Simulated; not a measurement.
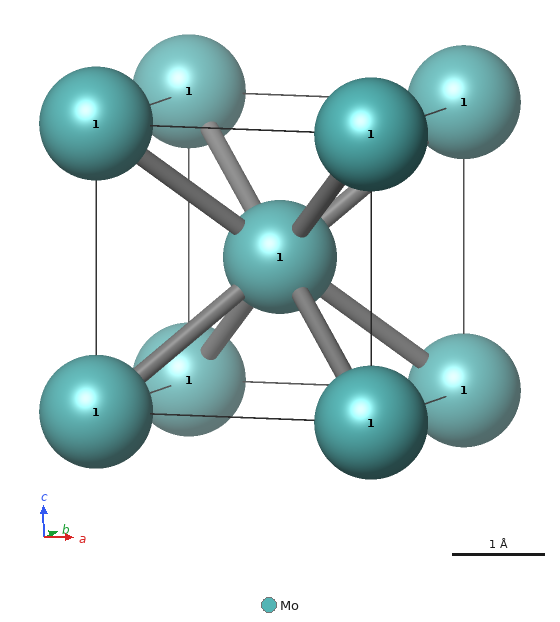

*The structure as given in the input (ball-and-stick view of the cell 2 times as large as that of the calculation, set on its symmetry axes, seen slightly off an axis; atoms are numbered from 1 in the order of the input).*

## Run report: Mo, single-point calculation

The run: single-point calculation of Mo (Im-3m, 1 atom in the cell). Method and program: DFT, PBE, plane waves, PAW, no spin polarisation.

The structure derives from a Materials Project entry. Figures and captions count atoms from 1; the log counts them from 0 in places.

## Log
```
Warning: crystal.symmetry: narrowed to the stabiliser of the k-point mesh — unitary ops 48 → 4; excluded 44 operations that carry a point of the 13×13×15 mesh (shift [0, 0, 0]) off the mesh (the run samples exactly the mesh kpoints.mp_grid names, as under crystal.symmetry.detect: false, and its converged state has the mesh's symmetry, not the crystal's; ε∞, the Born charges and the force constants of a linear response (`dielectric:` by the response, `phonons.method: dfpt`) are averaged over those of the crystal's operations that the state keeps within a tolerance, where `mesh_tensors`, `unaveraged_element` or `gamma_mean_max_change_ev_ang2` stands beside them; a row that `dielectric.field_direction` solves alone is averaged likewise, with nothing beside; a Γ-centred mesh of equal divisions is mapped onto itself by every operation and keeps the whole group, as does a half-shifted one under kpoints.further_shifts: images)
Engine: dft, x86_64-unknown-linux-gnu
Pseudopotentials: kind: paw
Pseudopotential: Mo, paw, valence charge 14, recommended cutoff 420 eV (normal), Mo.paw
Functional definition: PBE
  parameter kappa = 0.804
  parameter beta = 0.06672455060314922
  exchange = pbe_x(kappa = kappa, mu = beta*pi^2/3)
  correlation = pbe_c(beta = beta)
Crystal: 1 atoms, lattice volume = 15.786 Å³
Basis set: ecut = 550 eV, 459 PW (Γ), exchange–correlation on 48×48×48 points (8 copies of the dense FFT grid, shifted against one another)
Bands: 11, of which v1, the nominal top of the filled ones, is band 7 counted from 1 (6 counted from 0)
Symmetry: 4 space group operations
k-points: 686 of 2535
Non-local potential: Mo, projectors of the file, l = 0: 3, l = 1: 2, l = 2: 2, l = 3: 1
PAW form: soft (Blöchl's): semilocal exchange-correlation on the pseudo side does not see the compensation charge
PAW one-centre angular grid: Mo, 590 points (default); XC on 64 Gauss nodes
Initial density: superposition of atomic densities (chi_scale 0, normalization cell)
Initial wavefunctions: pseudopotential atomic-orbital guess
Functional: x = pbe(κ = 0.804, μ = 0.2195149727645171), c = pbe(β = 0.06672455060314922)
SCF iter   1: F=—  HF=-4956.653854 eV  |F-HF|=—  |Δ(HF+E_count)|=         —  Δρ=1.07e-1  dr2=1.82e0  ethr=1.00e-1  ⟨swp⟩=4.6  Hψ=20937  notcnv=0
preconditioner: auto → none  [metal: Δε(μ)=0.005 eV  Ē_g=8.566 eV  σ=0.100 eV  W_gap=0.03  n_scr=0 (ndim 8)  ℏωp=22.9 eV  f_vac=0.000  D(μ)=0.32/eV (n_scr^D=0)]
iter 2 solved again at ethr=3.33e-4 eV; its pass at ethr=1.30e-2 eV (dr2=4.66e-2 eV) is discarded
SCF iter   2: F=—  HF=-4956.033937 eV  |F-HF|=—  |Δ(HF+E_count)|=   6.20e-1  Δρ=3.05e-2  dr2=4.90e-2  ethr=3.33e-4  ⟨swp⟩=2.5  Hψ=33266  notcnv=0  defer=75
SCF iter   3: F=—  HF=-4956.029523 eV  |F-HF|=—  |Δ(HF+E_count)|=   4.41e-3  Δρ=1.33e-2  dr2=9.23e-3  ethr=3.33e-4  ⟨swp⟩=2.1  Hψ=12603  notcnv=0  defer=39
SCF iter   4: F=—  HF=-4956.029009 eV  |F-HF|=—  |Δ(HF+E_count)|=   5.14e-4  Δρ=6.41e-4  dr2=2.10e-5  ethr=6.59e-5  ⟨swp⟩=2.0  Hψ=12966  notcnv=0  defer=25
SCF iter   5: F=—  HF=-4956.029006 eV  |F-HF|=—  |Δ(HF+E_count)|=   2.72e-6  Δρ=1.10e-4  dr2=1.07e-6  ethr=1.50e-7  ⟨swp⟩=3.1  Hψ=17387  notcnv=0  defer=16
SCF iter   6: F=-4956.029006 eV  HF=-4956.029006 eV  |F-HF|=4.59e-8  |Δ(HF+E_count)|=   2.89e-7  Δρ=2.81e-5  dr2=6.42e-8  ethr=7.63e-9  ⟨swp⟩=3.0  Hψ=13920  notcnv=0  defer=12
the search or the solves at the SCF's close seem to have found levels that the self-consistency loop had missed (the run counts 3). By its estimate they hold under 1e-12 electrons; where the run keeps them, the occupations were computed again with them
SCF 1 converged in 6 iterations: F = -4956.029006 eV  dr2 = 6.42e-8
  Residual-converged pass: ⟨swp⟩=3.1  Hψ=17148  notcnv=0  max |occ|·‖R‖ = 6.6e-6 eV (tolerance 6.7e-6 eV)  dr2=6.36e-8  dr2_onsite=1.20e-8  max |Δocc| = 5.7e-9
  greatest PAW one-centre occupation: 0.998 electrons in one spin orbital (limit 2), on the Mo atom at site 0 (counted from 0), in its partial waves of l = 0
SCF converged after 6 iterations
Free energy (F): -4956.029006 eV
Harris-Foulkes:  -4956.029006 eV  (|F-HF|=4.59e-8)
Internal energy: -4956.026358 eV  (E = F + TS)
E sigma→0 (E₀):  -4956.027682 eV
Entropy (-TS):   -0.002648 eV (-2.648 meV/atom)
Fermi energy:    20.949545 eV
--- Per-component energies (eV) ---
  E_band       = -58.048368
  E_kinetic    = 440.641925
  E_local      = -790.981635  (includes V_loc(G=0)·N_el)
  E_nonlocal   = 142.563293
  E_hartree    = 261.294302
  E_xc         = -183.493934
  E_vxc        = -229.015808  (∫ρ·V_xc dr)
  E_paw        = -3201.182795  (= ΣΔE_a)
  E_vpaw       = -143.838155  (= ΣTr[D̂ρ^β])
  E_aug_tail   = 0.000001  (compensation charges beyond the density's cutoff)
  E_ewald      = -1624.867516
  E_smearing   = -0.002648  (= −TS)
  E_closure    = 0.000000  (closes the sum)
  Σ components = -4956.029006   (vs F -4956.029006, Δ=0.00e0)
--- Forces (eV/Å), atoms counted from 1 ---
  atom   1  Mo     0.00000000     0.00000000     0.00000000
  max |Σ_I F_I| component: 6.16e-33 eV/Å
--- Stress (GPa, compression-positive) ---
       -0.193128       0.105531      -0.032187
        0.105531      -0.118507      -0.045519
       -0.032187      -0.045519      -0.353722
  P = ⅓ Tr σ = -0.2218 GPa (-2.218 kbar)
--- Band table (eV; the first three rows and the last of 686) ---
  k-point 0: bands = ["-40.4134", "-13.7006", "-13.6976", "-13.6853", "13.6693", "19.5156", "19.5195", "19.5313", "22.5086", "22.5091", "35.5385"]
  k-point 1: bands = ["-40.4027", "-13.7515", "-13.7135", "-13.7011", "13.8633", "19.4069", "19.5045", "19.7107", "22.3501", "22.5124", "35.6818"]
  k-point 2: bands = ["-40.3721", "-13.9262", "-13.7685", "-13.7024", "14.4039", "19.1141", "19.4202", "20.2461", "22.0478", "22.5322", "35.9744"]
  k-point 685: bands = ["-39.9849", "-14.6334", "-14.6226", "-14.6134", "15.5670", "15.6054", "24.4536", "24.4600", "24.6962", "29.5211", "30.2866"]
```

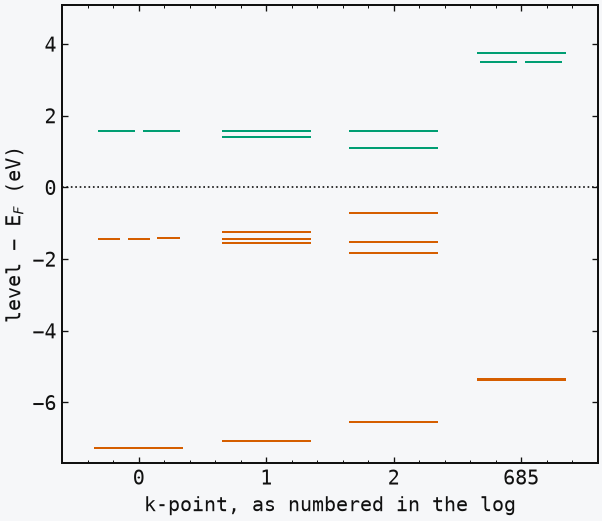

*Kohn–Sham levels near the Fermi level (dotted) at the few k-points that the log prints; levels within 0.02 eV of each other stand side by side.*

The system is metallic on the full mesh.

This output came from the following input.

## Input
```yaml
crystal:
  lattice:
    - [2.7371617745, 0.0, 0.0]
    - [-0.9123872582, 2.5806208692, 0.0]
    - [0.9123872582, 1.2903104346, 2.2348832303]
  atoms:
    - { symbol: Mo, position: [0.0, 0.0, 0.0] }
basis:
  ecutwfc: "550 eV"
kpoints:
  mp_grid: { grid: [13, 13, 15] }
hamiltonian:
  xc: pbe
scf:
  occupations: { method: gaussian, width: 0.1 }
  initial_density: { chi_scale: 0.0 }
  eigensolver: { kind: davidson }
output:
  forces: true
  eigenvalues: true
  stress: true
```

Launched with:
```bash
dft run input.yaml --threads 4 --pin off --max-ram 8192MiB --backend cpu --events-out ev --progress --plain --runs-dir out
```

## Key numbers

| quantity | value |
| --- | --- |
| outcome | converged |
| space group (tolerance 0.01 Å) | Im-3m (229) |
| electrons treated | 14 |
| free energy | −4956.0290 eV |
| Fermi energy | 20.950 eV |
| gap on the k-point mesh | none (metallic) |
| pressure | −0.22 GPa |
| largest force (length of the vector) | under 0.001 eV/Å |
| hardware | 4 threads of Intel Xeon @ 2.90GHz (Ice Lake), 192 GiB of memory available, shared host |
| wall time | 2.9 s (CPU time 10 s) |
| peak memory | 0.42 GiB |

Settings chosen away from the usual ones: scf.initial_density.chi_scale set to 0.0; basis.ecutwfc set to 550 eV (from 420); scf.eigensolver.kind set to davidson. The program warns: the k-point mesh lowers the symmetry that the run can use.
